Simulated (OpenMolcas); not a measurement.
# Run report: Zr²⁺, multiconfigurational calculation

Zr²⁺. Computed at this level: state-averaged SS-CASPT2, IPEA shift 0.75, sigma1 shift 0.25 hartree, closed shells 4s 4p correlated, active space 2 electrons in the shell 4d, basis ANO-R3, X2C scalar Hamiltonian, spin-orbit coupling by RASSI with atomic mean-field integrals (OpenMolcas).

## Input
```
&GATEWAY
Coord
1

Zr 0.0 0.0 0.0
Basis=ANO-R3
Group=XYZ
NoMove
AngMom=0.0 0.0 0.0
AMFI
&SEWARD
&RASSCF
FileOrb=start.orb
Symmetry=1
Spin=3
nActEl=2 0 0
Inactive=9 9
Ras2=5 0
CIRoot=10 10 1
SDav=10
CIMx=300
Iter=120 100
PrWF=0.3
OrbListing=Nothing
MaxOrb=0
Atom
>>> COPY $Project.JobIph JOB001
&RASSCF
FileOrb=start.orb
Symmetry=1
Spin=1
nActEl=2 0 0
Inactive=9 9
Ras2=5 0
CIRoot=15 15 1
SDav=15
CIMx=300
Iter=120 100
PrWF=0.3
OrbListing=Nothing
MaxOrb=0
Atom
CIOnly
>>> COPY $Project.JobIph JOB002
&RASSI
NrOfJobIphs=2 10 15
1 2 3 4 5 6 7 8 9 10
1 2 3 4 5 6 7 8 9 10 11 12 13 14 15
IphNames
JOB001
JOB002
EJob
SpinOrbit
DIPRint=1.0
SOCoupling=1000.0
Subsets=2
MEES
Property=10
'ANGMOM' 1 'ANGMOM' 2 'ANGMOM' 3 'MLTPL  1' 1 'MLTPL  1' 2 'MLTPL  1' 3
'AMFI' 1 'AMFI' 2 'AMFI' 3 'MLTPL  2' 6
SOProperty=3
'ANGMOM' 1 'ANGMOM' 2 'ANGMOM' 3
>>> COPY JOB001 $Project.JobIph
&CASPT2
Multistate=10 1 2 3 4 5 6 7 8 9 10
Frozen=8 6
IPEA=0.75
Sig1=0.25
MaxIter=60
WThr=0.0 0.3 0.05
PrWF=0.5
NoMix
>>> COPY JOB002 $Project.JobIph
&CASPT2
Multistate=15 1 2 3 4 5 6 7 8 9 10 11 12 13 14 15
Frozen=8 6
IPEA=0.75
Sig1=0.25
MaxIter=60
WThr=0.0 0.3 0.05
PrWF=0.5
NoMix
```

The file start.orb holds starting orbitals from an earlier step. A driver script formed the levels outside the program, from RASSI's spin-orbit matrix and the CASPT2 energies (for multi-state variants, the effective Hamiltonian), averaged over the components of each term or state. The log and the time are those of the CASPT2 step.

Hardware: 1 thread of Arm Neoverse V1, 24 GiB of memory available, shared host.

Launched with:
```bash
OMP_NUM_THREADS=1 MOLCAS_MEM=2252 MOLCAS_PROJECT=a pymolcas a.inp > a.log  # once for each step of the input, in one work folder
```

## Output (extracts)
```
--- CASPT2 ---
Orbital specifications:
      -----------------------

      Symmetry species                           1   2
                                                ag  au
      Frozen orbitals                            8   6
      Inactive orbitals                          1   3
      Active orbitals                            5   0
      Secondary orbitals                        37  41
      Deleted orbitals                           0   0
      Number of basis functions                 51  50
Type of calculation                        MS-CASPT2
      Fock operator                              state-specific
      IPEA shift                                 0.75
      Real shift                                 0.00
      Imaginary shift                            0.00
      Sigma^1 regularizer                        0.25
      The input orbitals will be transformed to quasi-canonical
Reference energy:       -3595.5739365268
      E2 (Non-variational):      -0.2676111643
      Shift correction:          -0.0000227553
      E2 (Variational):          -0.2676339196
      Total energy:           -3595.8415704464
      Residual norm:              0.0000001651
      Reference weight:           0.94923
      Contributions to the CASPT2 correlation energy
      Active & Virtual Only:         -0.0055282421
      One Inactive Excited:          -0.0848984366
      Two Inactive Excited:          -0.1771844857
Reference energy:       -3595.5739365268
      E2 (Non-variational):      -0.2677183565
      Shift correction:          -0.0000204567
      E2 (Variational):          -0.2677388131
      Total energy:           -3595.8416753400
      Residual norm:              0.0000001602
      Reference weight:           0.94922
      Contributions to the CASPT2 correlation energy
      Active & Virtual Only:         -0.0054680298
      One Inactive Excited:          -0.0849553294
      Two Inactive Excited:          -0.1772949973
::    CASPT2 Root  1     Total energy:  -3595.84157045
::    CASPT2 Root  2     Total energy:  -3595.84167534
::    CASPT2 Root  3     Total energy:  -3595.84174809
::    CASPT2 Root  4     Total energy:  -3595.84186511
::    CASPT2 Root  5     Total energy:  -3595.84169696
::    CASPT2 Root  6     Total energy:  -3595.84168436
::    CASPT2 Root  7     Total energy:  -3595.84153757
::    CASPT2 Root  8     Total energy:  -3595.80176760
::    CASPT2 Root  9     Total energy:  -3595.80176755
::    CASPT2 Root 10     Total energy:  -3595.80176758
::    MS-CASPT2 Root  1     Total energy:  -3595.84296009
::    MS-CASPT2 Root  2     Total energy:  -3595.84222691
::    MS-CASPT2 Root  3     Total energy:  -3595.84214799
::    MS-CASPT2 Root  4     Total energy:  -3595.84193559
::    MS-CASPT2 Root  5     Total energy:  -3595.84152939
::    MS-CASPT2 Root  6     Total energy:  -3595.84086693
::    MS-CASPT2 Root  7     Total energy:  -3595.84031687
::    MS-CASPT2 Root  8     Total energy:  -3595.80171358
::    MS-CASPT2 Root  9     Total energy:  -3595.80170772
::    MS-CASPT2 Root 10     Total energy:  -3595.80167555
--- CASPT2 ---
Orbital specifications:
      -----------------------

      Symmetry species                           1   2
                                                ag  au
      Frozen orbitals                            8   6
      Inactive orbitals                          1   3
      Active orbitals                            5   0
      Secondary orbitals                        37  41
      Deleted orbitals                           0   0
      Number of basis functions                 51  50
Type of calculation                        MS-CASPT2
      Fock operator                              state-specific
      IPEA shift                                 0.75
      Real shift                                 0.00
      Imaginary shift                            0.00
      Sigma^1 regularizer                        0.25
      The input orbitals will be transformed to quasi-canonical
Reference energy:       -3595.5353124794
      E2 (Non-variational):      -0.2820984256
      Shift correction:          -0.0012862831
      E2 (Variational):          -0.2833847087
      Total energy:           -3595.8186971880
      Residual norm:              0.0000002769
      Reference weight:           0.93716
      Contributions to the CASPT2 correlation energy
      Active & Virtual Only:         -0.0181217753
      One Inactive Excited:          -0.0839390973
      Two Inactive Excited:          -0.1800375529
Reference energy:       -3595.5353124794
      E2 (Non-variational):      -0.2820964012
      Shift correction:          -0.0012860583
      E2 (Variational):          -0.2833824595
      Total energy:           -3595.8186949389
      Residual norm:              0.0000002743
      Reference weight:           0.93717
      Contributions to the CASPT2 correlation energy
      Active & Virtual Only:         -0.0181215242
      One Inactive Excited:          -0.0839039820
      Two Inactive Excited:          -0.1800708949
::    CASPT2 Root  1     Total energy:  -3595.81869719
::    CASPT2 Root  2     Total energy:  -3595.81869494
::    CASPT2 Root  3     Total energy:  -3595.81863899
::    CASPT2 Root  4     Total energy:  -3595.81870392
::    CASPT2 Root  5     Total energy:  -3595.81869300
::    CASPT2 Root  6     Total energy:  -3595.79602963
::    CASPT2 Root  7     Total energy:  -3595.79561218
::    CASPT2 Root  8     Total energy:  -3595.79549280
::    CASPT2 Root  9     Total energy:  -3595.79568068
::    CASPT2 Root 10     Total energy:  -3595.79569234
::    CASPT2 Root 11     Total energy:  -3595.79610287
::    CASPT2 Root 12     Total energy:  -3595.79600442
::    CASPT2 Root 13     Total energy:  -3595.79569625
::    CASPT2 Root 14     Total energy:  -3595.79628431
::    CASPT2 Root 15     Total energy:  -3595.73280877
::    MS-CASPT2 Root  1     Total energy:  -3595.81886701
::    MS-CASPT2 Root  2     Total energy:  -3595.81877852
::    MS-CASPT2 Root  3     Total energy:  -3595.81876160
::    MS-CASPT2 Root  4     Total energy:  -3595.81866899
::    MS-CASPT2 Root  5     Total energy:  -3595.81865056
::    MS-CASPT2 Root  6     Total energy:  -3595.79744215
::    MS-CASPT2 Root  7     Total energy:  -3595.79721325
::    MS-CASPT2 Root  8     Total energy:  -3595.79663159
::    MS-CASPT2 Root  9     Total energy:  -3595.79604311
::    MS-CASPT2 Root 10     Total energy:  -3595.79570430
::    MS-CASPT2 Root 11     Total energy:  -3595.79538661
::    MS-CASPT2 Root 12     Total energy:  -3595.79478659
::    MS-CASPT2 Root 13     Total energy:  -3595.79475238
::    MS-CASPT2 Root 14     Total energy:  -3595.79434560
::    MS-CASPT2 Root 15     Total energy:  -3595.73280003
```

## Spin-orbit levels, grouped by J and assigned

```csv
Configuration,Level,E (cm⁻¹),LS purity (%),Landé g
4d²,³F₂,0,99,0.670
4d²,³F₃,686,100,1.084
4d²,³F₄,"1,491",100,1.250
4d²,¹D₂,"5,918",97,1.007
4d²,³P₀,"9,175",100,–
4d²,³P₁,"9,446",100,1.501
4d²,³P₂,"9,947",98,1.490
4d²,¹G₄,"10,970",100,1.000
4d²,¹S₀,"24,850",100,–
```

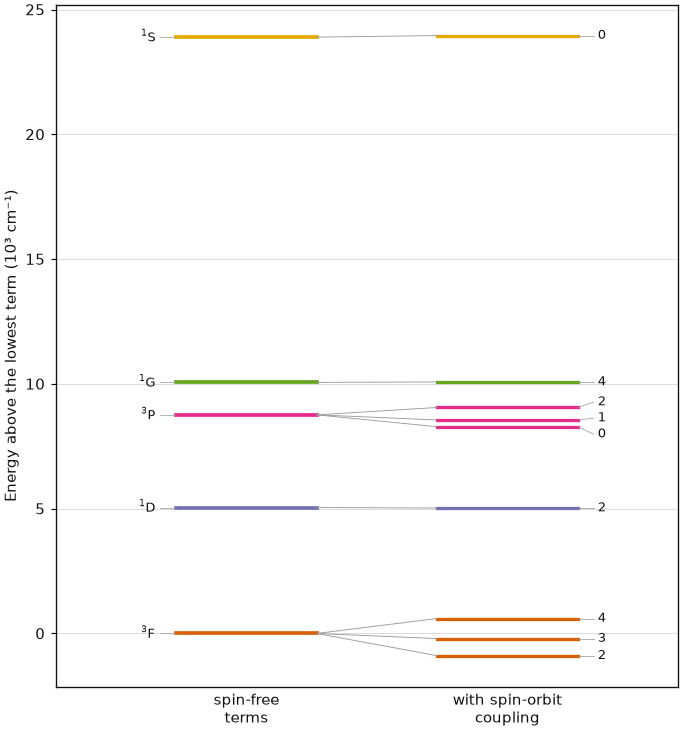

Terms of Zr²⁺ without and with spin-orbit coupling; numbers at the right are J. ³F (at 0) splits over 1,490 cm⁻¹ into J = 2, 3, 4 from the bottom up (normal); ¹D (at 5,050 cm⁻¹) gives the one level J = 2; ³P (at 8,760 cm⁻¹) splits over 772 cm⁻¹ into J = 0, 1, 2 from the bottom up (normal); ¹G (at 10,100 cm⁻¹) gives the one level J = 4; ¹S (at 23,900 cm⁻¹) gives the one level J = 0. The ground level lies 892 cm⁻¹ below the lowest term.

## Summary

| quantity | value |
| --- | --- |
| outcome | converged |
| lowest level | 4d² ³F₂ |
| first excited level | 4d² ³F₃, 686 cm⁻¹ (measured: 681) |
| energy of the lowest spin-free term | −3595.84168 hartree |
| energy of the lowest spin-orbit level | −3595.84574 hartree |
| CASPT2 correlation energy | −0.2677 hartree |
| largest spread among components of a term | 173.7 cm⁻¹ |
| lowest reference weight | 0.925 |
| wall time | 9.4 s |

## Remarks

The components of ¹G, which symmetry makes degenerate, are split by 174 cm⁻¹ in CASPT2, and those of 1 more by over 50 cm⁻¹. This is an artefact; the levels of such states rest on averages and are uncertain by about as much. The run is of multi-state type; this report uses its single-state energies.
